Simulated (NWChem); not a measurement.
# One shape, several levels: C3H2O (2-cyclopropen-1-one)

Wanted: a comparison of 3 runs (r2SCAN/aug-cc-pVDZ, PBE0/6-31G*, CCSD(T)/def2-TZVP) of C3H2O (2-cyclopropen-1-one). 

The results are computed with NWChem 7.3.0.

**What is known from experiment.**

Millimetre and submillimetre rotational spectroscopy of the gas gives, for the main isotopolog in its ground vibrational state, A₀ = 32040.6859 ± 0.0005 MHz and B₀ = 7825.00076 ± 0.00005 MHz [1]. These constants, like those below, refer to Watson's S reduction, and the uncertainties are one standard deviation [1].

Millimetre spectra of samples with natural isotopic composition give B₀ = 7816.5529 ± 0.0002 MHz with ¹³C at the carbonyl carbon, 7709.4761 ± 0.0001 MHz with ¹³C at one of the CH carbons, and 7344.8771 ± 0.0003 MHz with ¹⁸O [1]. For deuterium-enriched samples, A₀, B₀ and C₀ are 28049.092 ± 0.003, 7510.3156 ± 0.0001 and 5916.1823 ± 0.0001 MHz for the singly deuterated species, and 24535.524 ± 0.001, 7254.9417 ± 0.0001 and 5591.7853 ± 0.0001 MHz for the doubly deuterated one [1].

All these constants are averaged over zero-point vibration. For the main isotopolog, the equilibrium geometry given below implies static A and B values roughly half a per cent above the measured ones, a shift that far exceeds the experimental uncertainties.

A structure fit to the rotational constants of six isotopologs, with vibrational corrections calculated by all-electron MP2, gives semi-empirical equilibrium bond lengths of 120.05 ± 0.12 pm for C=O, 142.87 ± 0.10 pm for C–C, 134.468 ± 0.004 pm for C=C and 107.85 ± 0.02 pm for C–H [1]. The ring angle at the carbonyl carbon is 56.14 ± 0.04°, and the angle between the C–C and C–H bonds at a CH carbon is 153.73 ± 0.03° [1].

This geometry can be compared directly with an optimised structure, but it is not purely experimental, and the standard deviations of the fit may not cover errors in the calculated corrections. The C=O and C–C lengths are the least certain of the four, probably because the carbonyl carbon lies near the centre of mass: ¹³C substitution there lowers B₀ by only 8.448 MHz.

The dipole moment, quoted from earlier work, is 4.39 D and lies along the a axis, which coincides with the CO bond [1].

Sources

[1] "Rotational spectroscopy of isotopic cyclopropenone, $c$-H$_2$C$_3$O, and determination of its equilibrium structure" (2021, arXiv:2102.03570)

The runs below aren't set against these values.

## (1) The structure to begin with

The species is C3H2O (6 atoms), meant as a singlet with charge 0. As SMILES, `O=c1cc1`. The coordinates come from a PBE0-D4/def2-TZVP relaxation.

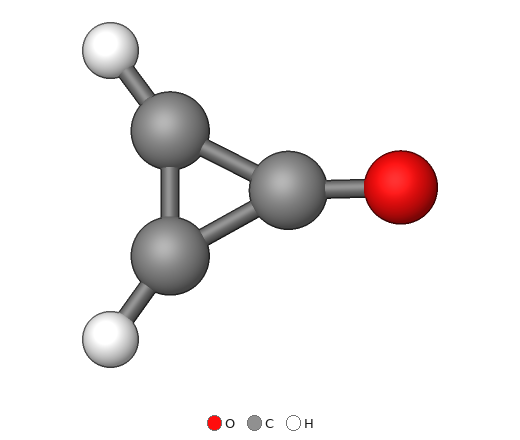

The structure, seen from a chosen angle (oxygen red, carbon grey, hydrogen white).

## (2) Energy and gradient at r2SCAN/aug-cc-pVDZ (run 1)

calc.nw

```
start calc
title "C3H2O"
memory stack 880 mb heap 220 mb global 1100 mb
charge 0
geometry units angstroms noautosym nocenter noautoz
   O     -0.019410    -1.860760     0.851810
   C     -0.008060    -0.772930     0.353820
   C      0.589100     0.229390    -0.462270
   C     -0.581400     0.509900     0.123850
   H      1.361720     0.623210    -1.110520
   H     -1.341940     1.271190     0.243330
end
basis spherical bse
   * library aug-cc-pVDZ
end
dft
   xc r2scan
   grid fine
   convergence energy 1e-08
   maxiter 100
   mulliken
   print low
end
task dft gradient
```

Started as:

```bash
$ nwchem calc.nw > calc.out
```

The program printed:

```text
[...]
 d= 0,ls=0.0,diis     1   -190.4594134734 -2.86D+02  3.71D-02  8.39D-01     2.5
[...]
 d= 0,ls=0.0,diis    10   -190.5643559789 -2.14D-09  5.95D-07  4.01D-09    20.9
         Total DFT energy =     -190.564355978859
      One electron energy =     -447.636661007016
           Coulomb energy =      186.487353703473
    Exchange-Corr. energy =      -25.454518583731
 Nuclear repulsion energy =       96.039469908414
[...]
      Total Density - Mulliken Population Analysis
     ---------------------------------------------
    Atom       Charge   Shell Charges
 -----------   ------   -------------------------------------------------------
    1 O    8     8.43   2.01  0.85  0.96  0.15  2.81  1.53  0.08  0.02  0.02
    2 C    6     5.87   2.02  0.65  0.72  0.06  2.02  0.03  0.08  0.21  0.07
    3 C    6     5.49   2.02  0.67  0.68 -0.18  2.04  0.19  0.04  0.07 -0.03
    4 C    6     5.49   2.02  0.67  0.68 -0.18  2.04  0.19  0.04  0.07 -0.03
    5 H    1     1.36   0.76  0.58  0.01  0.03 -0.02
    6 H    1     1.36   0.76  0.58  0.01  0.03 -0.02
[...]
                         DFT ENERGY GRADIENTS
    atom               coordinates                        gradient
                 x          y          z           x          y          z
   1 O      -0.036680  -3.516327   1.609687    0.000215   0.020645  -0.009450
   2 C      -0.015231  -1.460626   0.668623   -0.000049  -0.004896   0.002239
   3 C       1.113238   0.433484  -0.873564   -0.013699  -0.000632   0.008629
   4 C      -1.098687   0.963571   0.234043    0.013615  -0.007182  -0.005049
   5 H       2.573278   1.177696  -2.098579   -0.004477  -0.002905   0.004037
   6 H      -2.535899   2.402201   0.459827    0.004396  -0.005030  -0.000405
 Task  times  cpu:       27.9s     wall:       27.9s
 Total times  cpu:       27.9s     wall:       27.9s
```

It took 29 s on 1 thread of Intel Xeon 6975P-C (Granite Rapids), shared host; peak memory 0.12 GiB.

## (3) Energy and forces at PBE0/6-31G(d) (spherical functions) (run 2)

c3h2o.nw

```
echo
start c3h2o
memory 2200 mb
geometry units angstroms noautosym nocenter noautoz
   O       -0.019410      -1.860760       0.851810
   C       -0.008060      -0.772930       0.353820
   C        0.589100       0.229390      -0.462270
   C       -0.581400       0.509900       0.123850
   H        1.361720       0.623210      -1.110520
   H       -1.341940       1.271190       0.243330
end
basis spherical bse
   * library 6-31G*
end
dft
   xc pbe0
   mult 1
   grid xfine
   convergence energy 1e-08
   iterations 100
   mulliken
end
task dft gradient
```

Started as:

```bash
$ nwchem c3h2o.nw > c3h2o.out
```

The program printed:

```text
[...]
          Wavefunction type:  closed shell.
          No. of atoms     :     6
          No. of electrons :    28
[...]
          Charge           :     0
          Spin multiplicity:     1
[...]
          AO basis - number of functions:    60
[...]
              XC Information
              --------------
                         PBE0 Method XC Functional
                     Hartree-Fock (Exact) Exchange  0.250
          PerdewBurkeErnzerhof Exchange Functional  0.750
            Perdew 1991 LDA Correlation Functional  1.000 local
           PerdewBurkeErnz. Correlation Functional  1.000 non-local
[...]
 d= 0,ls=0.0,diis     1   -190.3115023136 -2.86D+02  3.75D-02  8.79D-01     1.2
[...]
 d= 0,ls=0.0,diis     8   -190.4237287602  5.01D-09  9.34D-06  8.91D-07     7.9
         Total DFT energy =     -190.423728760209
      One electron energy =     -447.836032738606
           Coulomb energy =      186.734053293801
    Exchange-Corr. energy =      -25.361219223817
 Nuclear repulsion energy =       96.039469908414
[...]
      Total Density - Mulliken Population Analysis
     ---------------------------------------------
    Atom       Charge   Shell Charges
 -----------   ------   -------------------------------------------------------
    1 O    8     8.42   2.00  0.92  2.86  0.94  1.68  0.03
    2 C    6     5.66   2.00  0.67  1.98  0.37  0.53  0.12
    3 C    6     6.16   2.00  0.69  2.03  0.60  0.79  0.04
    4 C    6     6.16   2.00  0.69  2.03  0.60  0.79  0.04
    5 H    1     0.80   0.51  0.28
    6 H    1     0.80   0.51  0.28
[...]
  wavefunction    = closed shell
                         DFT ENERGY GRADIENTS
    atom               coordinates                        gradient
                 x          y          z           x          y          z
   1 O      -0.036680  -3.516327   1.609687    0.000133   0.012865  -0.005888
   2 C      -0.015231  -1.460626   0.668623   -0.000040  -0.003999   0.001828
   3 C       1.113238   0.433484  -0.873564   -0.005276  -0.002152   0.004186
   4 C      -1.098687   0.963571   0.234043    0.005201  -0.004668  -0.001061
   5 H       2.573278   1.177696  -2.098579   -0.001421  -0.000685   0.001174
   6 H      -2.535899   2.402201   0.459827    0.001403  -0.001361  -0.000239
[...]
```

Wall time 11 s (1 thread of Intel Xeon 6975P-C (Granite Rapids), shared host); peak memory 0.13 GiB.

## (4) The energy at CCSD(T)/def2-TZVP (run 3)

work.nw

```
start work
memory 2200 mb

geometry units au noautosym nocenter noautoz
 O  -0.03667958 -3.51632678  1.60968761
 C  -0.01523119 -1.46062601  0.66862290
 C   1.11323766  0.43348428 -0.87356370
 C  -1.09868677  0.96357135  0.23404258
 H   2.57327786  1.17769622 -2.09857866
 H  -2.53589908  2.40220095  0.45982706
end

basis spherical bse
 * library def2-TZVP
end

scf
 thresh 1e-08
 maxiter 80
end

ccsd
 freeze core 4
 maxiter 60
end

task ccsd(t)
```

Started as:

```bash
$ nwchem work.nw > work.out
```

The program printed:

```text
[...]
  functions       =   136
[...]
  wavefunction    = RHF
[...]
         Total SCF energy =   -189.609918951841
      One-electron energy =   -447.466479936784
      Two-electron energy =    161.817097995880
 Nuclear repulsion energy =     96.039462989063
        Time for solution =     56.6s
[...]
 Total MP2 energy:           -190.282484718926469
[...]
             energy      energy      error      ampl     ampl      Block
                                                time     time      time
[...]
 Total CCSD energy:           -190.292555185463584
[...]
 Total CCSD+T(CCSD) energy:           -190.328730200415265
[...]
 Total CCSD(T) energy:                -190.326917026025541
[...]
```

Wall time 9.5 min (1 thread of Intel Xeon 6975P-C (Granite Rapids), shared host); peak memory 0.59 GiB.

## (5) All runs side by side

| run | level | integration grid | task | energy (Eh) | largest force (eV/Å) | wall time |
| --- | --- | --- | --- | --- | --- | --- |
| 1 | r2SCAN/aug-cc-pVDZ | fine | gradient | -190.564356 | 1.168 | 29 s |
| 2 | PBE0/6-31G* (spherical functions) | xfine | gradient | -190.423729 | 0.728 | 11 s |
| 3 | CCSD(T)/def2-TZVP | – | energy | -190.326917 | – | 9.5 min |

## (6) What came out

| quantity | value |
| --- | --- |
| run 3: total energy | -190.32692 Eh |
| run 3: HOMO energy (Hartree–Fock orbitals) | -10.67 eV |
| run 3: LUMO energy (Hartree–Fock orbitals) | 2.73 eV |
| run 3: HOMO–LUMO gap (Hartree–Fock orbitals) | 13.40 eV |
| run 3: correlation energy (4 core orbitals frozen) | -717.0 mEh |
| run 3: (T) correction | -34.36 mEh |

Totals of different functionals can't be ranked against each other. All runs together took 10 min, the longest 9.5 min.
